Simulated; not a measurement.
# Lattice dynamics of KF (Carobbiite, Fm-3m)

How does KF (Carobbiite, Fm-3m) vibrate, and is this structure a minimum?

Calculated with an electronic-structure code; DFT LDA, scalar-relativistic, plane waves, PAW; PAW set soft_1.

## Step 1: The starting structure

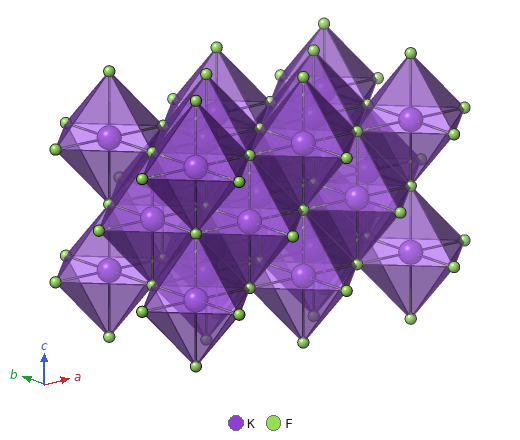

The starting structure, seen from a free direction (potassium purple, fluorine green). 2×1×1 cells are drawn. This picture shows the conventional cell, with its axes. Some periodic images of atoms are drawn too.

## Step 2: Bringing the structure to rest

Harmonic phonons are second derivatives at a point where the forces vanish, and they are wanted at zero stress, so atoms and cell are relaxed first.

Input file input.yaml:

```yaml
crystal:
  lattice:
    - [0.0, 2.67185, 2.67185]
    - [2.67185, 0.0, 2.67185]
    - [2.67185, 2.67185, 0.0]
  atoms:
    - { symbol: K, position: [0.0, 0.0, 0.0] }
    - { symbol: F, position: [0.5, 0.5, 0.5] }
kpoints:
  mp_grid: { grid: [8, 8, 8] }
hamiltonian:
  xc: lda
  pseudopotentials: { kind: paw, paw: { folder: soft_1 }, xc_functional: pbe }
scf:
  occupations: { method: gaussian, width: 0.02 }
output:
  forces: true
  stress: true
  eigenvalues: true
relax:
  adjacent_minimum: "off"
  f_tol: 0.005
  max_steps: 80
  cell: { stress_tol: 0.05 }
```

Launch:

```console
$ dft run input.yaml --threads 4 --pin off --max-ram 10240MiB --backend cpu --events-out ev --progress --plain --runs-dir out
```

Numbers of over 12 decimals in the logs are rounded to 6 here.

What it wrote:

```text
Engine: dft, x86_64-unknown-linux-gnu
Pseudopotentials: kind: paw
Pseudopotential: K, paw, valence charge 9, recommended cutoff 420 eV (normal), soft_1/K.paw
Pseudopotential: F, paw, valence charge 7, recommended cutoff 420 eV (normal), soft_1/F.paw
Functional definition: SPW92
  exchange = slater_x
  correlation = pw_c
Crystal: 2 atoms, lattice volume = 38.148 Å³
Basis set: ecut = 420 eV, 725 PW (Γ)
Bands: 12, of which v1, the nominal top of the filled ones, is band 8 counted from 1 (7 counted from 0)
Symmetry: 48 space group operations
Space group: Fm-3m (ITA 225), of the structure as read, at distance tolerance 3.4e-5 Å
k-points: 29 of 512
Non-local potential: K, projectors of the file, l = 0: 3, l = 1: 2, l = 2: 2
Non-local potential: F, projectors of the file, l = 0: 2, l = 1: 2, l = 2: 1
PAW form: soft (Blöchl's): semilocal exchange-correlation on the pseudo side does not see the compensation charge
PAW frozen core: K, regenerated for the run's functional, and the local potential with it (the file was generated under x = pbe(κ = 0.804, μ = 0.219515), c = pbe(β = 0.066725))
PAW frozen core: F, regenerated for the run's functional, and the local potential with it (the file was generated under x = pbe(κ = 0.804, μ = 0.219515), c = pbe(β = 0.066725))
PAW one-centre angular grid: K, 110 points (default); XC on 64 Gauss nodes
PAW one-centre angular grid: F, 110 points (default); XC on 64 Gauss nodes
Initial density: superposition of atomic densities (chi_scale 0.1, normalization cell, long waves kept (reshape's long-wave potential 0.00 eV rms))
Initial wavefunctions: pseudopotential atomic-orbital guess
Functional: x = slater, c = lda
SCF iter   1: F=—  HF=-2296.336444 eV  |F-HF|=—  |Δ(HF+E_count)|=         —  Δρ=2.17e-1  dr2=1.55e1  ethr=3.10e-3  ⟨swp⟩=6.6  Hψ=2378  notcnv=0
preconditioner: auto → none  [insulator: Δε(μ)=1.936 eV  Ē_g=15.676 eV  σ=0.020 eV  W_gap=1.00  n_scr=14 (ndim 8)  ℏωp=22.5 eV  f_vac=0.000  D(μ)=0.00/eV (n_scr^D=0)  ε∞_Penn≈3.1]
SCF iter   2: F=—  HF=-2292.858643 eV  |F-HF|=—  |Δ(HF+E_count)|=    3.48e0  Δρ=3.12e-2  dr2=4.54e-1  ethr=3.10e-3  ⟨swp⟩=3.4  Hψ=1051  notcnv=0
SCF iter   3: F=—  HF=-2292.745835 eV  |F-HF|=—  |Δ(HF+E_count)|=   1.13e-1  Δρ=9.48e-3  dr2=3.10e-2  ethr=2.84e-3  ⟨swp⟩=2.6  Hψ=551  notcnv=0
SCF iter   4: F=—  HF=-2292.737274 eV  |F-HF|=—  |Δ(HF+E_count)|=   8.56e-3  Δρ=2.11e-3  dr2=1.95e-3  ethr=1.93e-4  ⟨swp⟩=2.8  Hψ=583  notcnv=0
SCF iter   5: F=—  HF=-2292.736779 eV  |F-HF|=—  |Δ(HF+E_count)|=   4.95e-4  Δρ=7.34e-4  dr2=2.49e-4  ethr=1.22e-5  ⟨swp⟩=2.2  Hψ=482  notcnv=0
SCF iter   6: F=—  HF=-2292.736710 eV  |F-HF|=—  |Δ(HF+E_count)|=   6.87e-5  Δρ=2.00e-4  dr2=1.66e-5  ethr=1.56e-6  ⟨swp⟩=2.0  Hψ=409  notcnv=0
SCF iter   7: F=—  HF=-2292.736707 eV  |F-HF|=—  |Δ(HF+E_count)|=   3.58e-6  Δρ=1.78e-5  dr2=1.13e-7  ethr=1.04e-7  ⟨swp⟩=2.0  Hψ=449  notcnv=0
SCF iter   8: F=-2292.736707 eV  HF=-2292.736707 eV  |F-HF|=4.58e-8  |Δ(HF+E_count)|=   1.91e-9  Δρ=1.18e-5  dr2=5.15e-8  ethr=6.25e-10  ⟨swp⟩=5.2  Hψ=1567  notcnv=0
SCF 1 converged in 8 iterations: F = -2292.736707 eV  dr2 = 5.15e-8
  greatest PAW one-centre occupation: 0.985 electrons in one spin orbital (limit 2), on the K atom at site 0 (counted from 0), in its partial waves of l = 0
relax step   1: F+E_penalty+E_count = -2292.73670670 eV  Δ(F+E_penalty+E_count) = +0.000e0 eV  max|allowed force component| = 1.816e-29 eV/Å  Δτ_max = 0.0000 Å  P = -3.499 GPa  Ω = 38.148 Å³  (8 SCF iters, dr2 threshold 1.00e-7 eV, accepted)
Crystal: 2 atoms, lattice volume = 34.285 Å³
Basis set: ecut = 420 eV, 645 PW (Γ)
Initial density: handed on by an earlier stage of this run
Initial wavefunctions: those handed on with the density
iter 1 solved again at ethr=2.05e-4 eV; its pass at ethr=3.10e-3 eV (dr2=3.28e-2 eV) is discarded
SCF iter   1: F=—  HF=-2292.796750 eV  |F-HF|=—  |Δ(HF+E_count)|=         —  Δρ=8.91e-3  dr2=3.27e-2  ethr=2.05e-4  ⟨swp⟩=1.0  Hψ=2598  notcnv=0
preconditioner: auto → none  [insulator: Δε(μ)=6.137 eV  Ē_g=19.894 eV  σ=0.020 eV  W_gap=1.00  n_scr=8 (ndim 8)  ℏωp=25.4 eV  f_vac=0.067  D(μ)=0.00/eV (n_scr^D=0)  ε∞_Penn≈2.6]
SCF iter   2: F=—  HF=-2292.789485 eV  |F-HF|=—  |Δ(HF+E_count)|=   7.26e-3  Δρ=9.09e-3  dr2=1.30e-2  ethr=2.04e-4  ⟨swp⟩=2.4  Hψ=682  notcnv=0
SCF iter   3: F=—  HF=-2292.786043 eV  |F-HF|=—  |Δ(HF+E_count)|=   3.44e-3  Δρ=1.85e-3  dr2=5.32e-4  ethr=8.16e-5  ⟨swp⟩=2.0  Hψ=562  notcnv=0
SCF iter   4: F=—  HF=-2292.785859 eV  |F-HF|=—  |Δ(HF+E_count)|=   1.83e-4  Δρ=3.38e-4  dr2=1.32e-5  ethr=3.32e-6  ⟨swp⟩=2.0  Hψ=528  notcnv=0
SCF iter   5: F=—  HF=-2292.785860 eV  |F-HF|=—  |Δ(HF+E_count)|=   1.17e-6  Δρ=3.27e-5  dr2=2.37e-7  ethr=8.27e-8  ⟨swp⟩=2.8  Hψ=582  notcnv=0
SCF iter   6: F=-2292.785860 eV  HF=-2292.785860 eV  |F-HF|=2.61e-9  |Δ(HF+E_count)|=   1.55e-7  Δρ=3.10e-6  dr2=3.09e-9  ethr=1.25e-9  ⟨swp⟩=5.0  Hψ=1503  notcnv=0
SCF 2 converged in 6 iterations: F = -2292.785860 eV  dr2 = 3.09e-9
relax step   2: F+E_penalty+E_count = -2292.78586049 eV  Δ(F+E_penalty+E_count) = -4.915e-2 eV  max|allowed force component| = 4.049e-29 eV/Å  Δτ_max = 0.0000 Å  P = +0.371 GPa  Ω = 34.285 Å³  energy of the carried Pulay correction = +6.891e-3 eV  (6 SCF iters, dr2 threshold 2.00e-7 eV, accepted)
Crystal: 2 atoms, lattice volume = 34.621 Å³
iter 1 solved again at ethr=1.35e-6 eV; its pass at ethr=3.10e-3 eV (dr2=2.16e-4 eV) is discarded
SCF iter   1: F=—  HF=-2292.785635 eV  |F-HF|=—  |Δ(HF+E_count)|=         —  Δρ=7.57e-4  dr2=2.52e-4  ethr=1.35e-6  ⟨swp⟩=2.1  Hψ=2422  notcnv=0
preconditioner: auto → none  [insulator: Δε(μ)=6.350 eV  Ē_g=19.945 eV  σ=0.020 eV  W_gap=1.00  n_scr=8 (ndim 8)  ℏωp=25.2 eV  f_vac=0.083  D(μ)=0.00/eV (n_scr^D=0)  ε∞_Penn≈2.6]
SCF iter   2: F=—  HF=-2292.785573 eV  |F-HF|=—  |Δ(HF+E_count)|=   6.14e-5  Δρ=7.83e-4  dr2=9.63e-5  ethr=1.35e-6  ⟨swp⟩=2.0  Hψ=638  notcnv=0
SCF iter   3: F=—  HF=-2292.785549 eV  |F-HF|=—  |Δ(HF+E_count)|=   2.38e-5  Δρ=1.59e-4  dr2=4.69e-6  ethr=6.02e-7  ⟨swp⟩=2.0  Hψ=467  notcnv=0
SCF iter   4: F=-2292.785548 eV  HF=-2292.785548 eV  |F-HF|=1.70e-8  |Δ(HF+E_count)|=   1.63e-6  Δρ=3.61e-5  dr2=1.56e-7  ethr=1.25e-9  ⟨swp⟩=3.0  Hψ=1284  notcnv=0
SCF 3 converged in 4 iterations: F = -2292.785548 eV  dr2 = 1.56e-7
relax step   3: F+E_penalty+E_count = -2292.78554777 eV  Δ(F+E_penalty+E_count) = +3.127e-4 eV  max|allowed force component| = 1.146e-29 eV/Å  Δτ_max = 0.0000 Å  P = -0.064 GPa  Ω = 34.621 Å³  energy of the carried Pulay correction = +6.263e-3 eV  (4 SCF iters, dr2 threshold 2.00e-7 eV, accepted)
[...]
relax step   4: F+E_penalty+E_count = -2292.78565161 eV  Δ(F+E_penalty+E_count) = -1.038e-4 eV  max|allowed force component| = 6.071e-29 eV/Å  Δτ_max = 0.0000 Å  P = -0.002 GPa  Ω = 34.571 Å³  energy of the carried Pulay correction = +6.357e-3 eV  (4 SCF iters, dr2 threshold 1.03e-8 eV, accepted)
[...]
relax step   5: F+E_penalty+E_count = -2292.78193969 eV  Δ(F+E_penalty+E_count) = +3.712e-3 eV  max|allowed force component| = 2.577e-29 eV/Å  Δτ_max = 0.0000 Å  P = -0.227 GPa  Ω = 34.571 Å³  stress off target by 2.27e-1 GPa  SCF on the basis re-selected at this cell (its energy is not comparable with the rows above)  (6 SCF iters)
[...]
relax step   6: F+E_penalty+E_count = -2292.78240672 eV  Δ(F+E_penalty+E_count) = -4.670e-4 eV  max|allowed force component| = 9.171e-30 eV/Å  Δτ_max = 0.0000 Å  P = +0.013 GPa  Ω = 34.388 Å³  energy of the carried Pulay correction = +3.448e-4 eV  (4 SCF iters, dr2 threshold 1.29e-7 eV, accepted)
iter 1 solved again at ethr=2.37e-6 eV; its pass at ethr=3.10e-3 eV (dr2=3.79e-4 eV) is discarded
SCF iter   1: F=—  HF=-2292.782110 eV  |F-HF|=—  |Δ(HF+E_count)|=         —  Δρ=2.36e-5  dr2=4.18e-8  ethr=2.37e-6  ⟨swp⟩=2.2  Hψ=2989  notcnv=0
eigensolver tolerance schedule: the retry pair's looser diagonalisation over-reported the residual by 9066.83 of it (diagonalisation noise at an unbounded share of the residual, at the tolerance the schedule requests for it); recorded, not acted on — ethr = c·dr2/N_el stays at c = 1.0e-1
preconditioner: auto → none  [insulator: Δε(μ)=6.366 eV  Ē_g=19.963 eV  σ=0.020 eV  W_gap=1.00  n_scr=8 (ndim 8)  ℏωp=25.3 eV  f_vac=0.080  D(μ)=0.00/eV (n_scr^D=0)  ε∞_Penn≈2.6]
SCF iter   2: F=—  HF=-2292.782112 eV  |F-HF|=—  |Δ(HF+E_count)|=   1.96e-6  Δρ=1.16e-5  dr2=1.43e-8  ethr=2.61e-10  ⟨swp⟩=2.7  Hψ=657  notcnv=0
SCF iter   3: F=—  HF=-2292.782112 eV  |F-HF|=—  |Δ(HF+E_count)|=   6.19e-9  Δρ=7.72e-6  dr2=1.21e-8  ethr=8.95e-11  ⟨swp⟩=2.0  Hψ=551  notcnv=0
SCF iter   4: F=—  HF=-2292.782112 eV  |F-HF|=—  |Δ(HF+E_count)|=   3.38e-9  Δρ=9.16e-7  dr2=1.53e-10  ethr=7.59e-11  ⟨swp⟩=2.0  Hψ=551  notcnv=0
SCF iter   5: F=-2292.782112 eV  HF=-2292.782112 eV  |F-HF|=2.73e-12  |Δ(HF+E_count)|=  3.64e-11  Δρ=1.20e-7  dr2=1.26e-12  ethr=1.00e-12  ⟨swp⟩=3.1  Hψ=1367  notcnv=0
SCF 7 converged in 5 iterations: F = -2292.782112 eV  dr2 = 1.26e-12
relax step   7: F+E_penalty+E_count = -2292.78211183 eV  Δ(F+E_penalty+E_count) = +2.949e-4 eV  max|allowed force component| = 1.203e-29 eV/Å  Δτ_max = 0.0000 Å  P = +0.001 GPa  Ω = 34.388 Å³  stress off target by 9.18e-4 GPa  SCF on the basis re-selected at this cell (its energy is not comparable with the rows above)  (5 SCF iters)
basis re-selected at this cell: Δ(F+E_penalty+E_count) = +2.949e-4 eV, ΔP = -0.012 GPa vs the last step (what re-selecting the basis moved, of the pressure what is left beyond the Pulay correction that the steps carried, after the strain that the cell walked since its last selection, with what the two solves' SCF thresholds leave and, on support functions, any second-order correction that the steps lacked; it is no m [...]
SCF converged after 5 iterations
Free energy (F): -2292.782112 eV
Harris-Foulkes:  -2292.782112 eV  (|F-HF|=2.73e-12)
Internal energy: -2292.782112 eV  (E = F + TS)
E sigma→0 (E₀):  -2292.782112 eV
Fermi energy:    4.951325 eV
--- Per-component energies (eV) ---
  E_band       = -115.120548
  E_kinetic    = 452.840936
  E_local      = -1061.984069  (includes V_loc(G=0)·N_el)
  E_nonlocal   = 104.796262
  E_hartree    = 378.565185
  E_xc         = -209.868470
  E_vxc        = -263.317827  (∫ρ·V_xc dr)
  E_paw        = -934.675633  (= ΣΔE_a)
  E_vpaw       = -104.586897  (= ΣTr[D̂ρ^β])
  E_aug_tail   = 0.000691  (compensation charges beyond the density's cutoff)
  E_ewald      = -1022.827765
  E_core_change = 0.370752  (= ΣΔE_core)
  E_smearing   = -0.000000  (= −TS)
  E_closure    = -0.000000  (closes the sum)
  Σ components = -2292.782112   (vs F -2292.782112, Δ=0.00e0)
--- Forces (eV/Å), atoms counted from 1 ---
  atom   1  K     -0.00000000     0.00000000     0.00000000
  atom   2  F      0.00000000    -0.00000000    -0.00000000
  max |Σ_I F_I| component: 2.22e-29 eV/Å
--- Stress (GPa, compression-positive) ---
        0.000918      -0.000000      -0.000000
       -0.000000       0.000918      -0.000000
       -0.000000      -0.000000       0.000918
  P = ⅓ Tr σ = 0.0009 GPa (0.009 kbar)
--- Band table (eV; the first three rows and the last of 29) ---
  k-point 0: bands = [... 4 lower, -6.9833, 1.7683, 1.7683, 1.7683, 8.1343, 12.5657, 12.5657, 12.5657]
  k-point 1: bands = [... 4 lower, -6.9899, 1.5938, 1.6967, 1.6967, 8.6161, 12.2776, 12.8030, 12.8030]
  k-point 2: bands = [... 4 lower, -7.0056, 1.2297, 1.5294, 1.5294, 9.7769, 11.9279, 13.4001, 13.4001]
  k-point 28: bands = [... 4 lower, -7.0876, 1.2537, 1.6507, 1.6507, 11.5638, 11.5638, 13.4317, 15.7531]
--- Relaxed structure (5 steps of the walk, 5 accepted, 2 SCFs on fresh bases) ---
  F+E_penalty+E_count = -2292.78211183 eV   max|allowed force component| = 1.203e-29 eV/Å   (the final SCF, on the basis selected at the relaxed cell)
  cell:  # Å, volume = 34.3883 Å³
    - [0, 2.581034, 2.581034]
    - [2.581034, 0, 2.581034]
    - [2.581034, 2.581034, 0]
  atoms:
    - { symbol: K, position: [0, 0, 0] }
    - { symbol: F, position: [0.5, 0.5, 0.5] }
```

Elapsed: 4 s, on 4 threads of Intel Xeon Platinum 8488C (Sapphire Rapids), shared host; peak memory 0.32 GiB.

Step by step:

```csv
step,energy less that of the first step (eV),largest force component (eV/Å),pressure (GPa),volume (Å³)
1,0.0000,0.0000,-3.50,38.15
2,-0.0492,0.0000,0.37,34.28
3,-0.0488,0.0000,-0.06,34.62
4,-0.0489,0.0000,0.00,34.57
5*,-0.0452,0.0000,-0.23,34.57
6,-0.0457,0.0000,0.01,34.39
7*,-0.0454,0.0000,0.00,34.39
```

Relaxation steps marked * repeat the geometry before them on a plane-wave basis chosen anew for their cell, so energy and pressure can jump there.

Forces are held to the 48 operations that the run works with; a distortion that breaks them can't arise in this run.

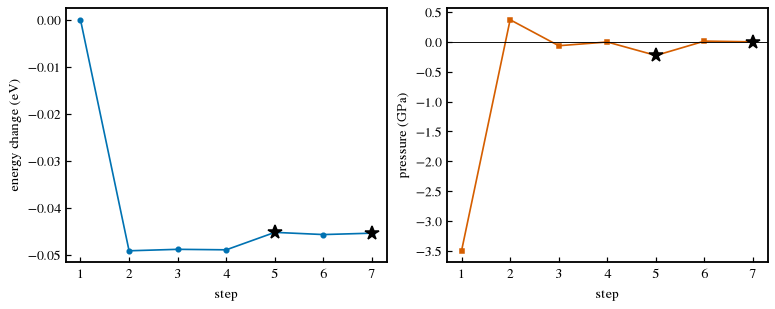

Energy and pressure along the relaxation. Stars mark steps on a basis chosen anew.

```csv
"conventional cell, symmetrised",before,after,change
a (Å),5.344,5.162,-3.4 %
b (Å),5.344,5.162,-3.4 %
c (Å),5.344,5.162,-3.4 %
volume (Å³/atom),19.07,17.19,-9.9 %
```

The relaxed structure:

```xyz
2
Lattice="0.0000 2.5810 2.5810 2.5810 0.0000 2.5810 2.5810 2.5810 0.0000" Properties=species:S:1:pos:R:3 pbc="T T T"
K     0.0000    0.0000    0.0000
F     2.5810    2.5810    2.5810
```

Numbers from this step:

| Item | Value |
| --- | --- |
| pressure | 9.18e-4 GPa |
| gap on the k-mesh | 6.366 eV |
| volume per atom | 17.19 Å³ |
| direct gap on mesh | 6.366 eV |

In this step the volume went from 19.07 to 17.19 Å³/atom.

## Step 3: Relaxation

The relaxation is repeated from its end on the same settings, as a check that it has come to rest.

Edit input.yaml of step 2 so:

```diff
@@ -2,5 +2,5 @@
   lattice:
-    - [0.0, 2.67185, 2.67185]
-    - [2.67185, 0.0, 2.67185]
-    - [2.67185, 2.67185, 0.0]
+    - [0.0, 2.5810340524, 2.5810340524]
+    - [2.5810340524, 0.0, 2.5810340524]
+    - [2.5810340524, 2.5810340524, 0.0]
   atoms:
```

What it wrote:

```text
[...]
Crystal: 2 atoms, lattice volume = 34.388 Å³
Basis set: ecut = 420 eV, 645 PW (Γ)
Bands: 12, of which v1, the nominal top of the filled ones, is band 8 counted from 1 (7 counted from 0)
Symmetry: 48 space group operations
[...]
k-points: 29 of 512
[...]
k-point 28: bands = [... 4 lower, -7.0876, 1.2537, 1.6507, 1.6507, 11.5638, 11.5638, 13.4317, 15.7531]
--- Relaxed structure (1 steps of the walk, 1 accepted, 1 SCFs on fresh bases) ---
[...]
cell:  # Å, volume = 34.3883 Å³
    - [0.0, 2.5810340524, 2.5810340524]
    - [2.5810340524, 0.0, 2.5810340524]
    - [2.5810340524, 2.5810340524, 0.0]
  atoms:
    - { symbol: K, position: [0.0, 0.0, 0.0] }
    - { symbol: F, position: [0.5, 0.5, 0.5] }
[key lines of the parts left out:]
SCF converged after 5 iterations
Free energy (F): -2292.782112 eV
Fermi energy:    4.951324 eV
P = ⅓ Tr σ = 0.0009 GPa (0.009 kbar)
```

Elapsed: 1.4 s, on 4 threads; peak memory 0.31 GiB; 2.1 s of CPU time.

Little changed from the start: no atom moved by 0.005 Å and no cell edge by 0.1 %.

Numbers from this step:

- pressure: 9.11e-4 GPa

In this step the volume went from 17.19 to 17.19 Å³/atom.

## Step 4: Tight relaxation

Phonons need a cell at rest on their own settings, so the relaxation is repeated with tight tolerances on forces and stress on the k mesh and occupations of the first response run.

input.yaml, the sections that differ from step 3:

```yaml
scf:
  occupations: { method: fixed }
relax:
  adjacent_minimum: "off"
  f_tol: 0.001
  max_steps: 60
  cell: { stress_tol: 0.01 }
# crystal, kpoints, hamiltonian, output: as in step 3
```

What it wrote:

```text
[...]
Crystal: 2 atoms, lattice volume = 34.388 Å³
Basis set: ecut = 420 eV, 645 PW (Γ)
Bands: 12, of which v1, the nominal top of the filled ones, is band 8 counted from 1 (7 counted from 0)
Symmetry: 48 space group operations
[...]
k-points: 29 of 512
[...]
k-point 28: bands = [... 4 lower, -7.0876, 1.2537, 1.6507, 1.6507, 11.5638, 11.5638, 13.4317, 15.7531]
--- Relaxed structure (1 steps of the walk, 1 accepted, 1 SCFs on fresh bases) ---
[...]
cell:  # Å, volume = 34.3883 Å³
    - [0.0, 2.5810340524, 2.5810340524]
    - [2.5810340524, 0.0, 2.5810340524]
    - [2.5810340524, 2.5810340524, 0.0]
  atoms:
    - { symbol: K, position: [0.0, 0.0, 0.0] }
    - { symbol: F, position: [0.5, 0.5, 0.5] }
[key lines of the parts left out:]
SCF converged after 6 iterations
Free energy (F): -2292.782112 eV
Fermi energy:    1.768267 eV
P = ⅓ Tr σ = 0.0009 GPa (0.009 kbar)
```

Run time: 1.3 s. Hardware: 4 threads; peak memory 0.3 GiB; 2.1 s of CPU time.

Little changed from the start: no atom moved by 0.005 Å and no cell edge by 0.1 %.

Numbers from this step:

- pressure: 9.19e-4 GPa

The forces vanish by symmetry and the pressure is 0.001 GPa, within the tolerances set. The cell now holds 17.19 Å³/atom.

[end of part 1 of 3]

[Logs are printed without paths, hosts, clocks, repeated set-up lines and the standing remarks that a program may print on its own settings, such as how far it seeks lower states.]

[Hosts, paths, dates, database ids (printed as entryN), source tags and the programs' standing remarks are cut or masked in the printed files.]
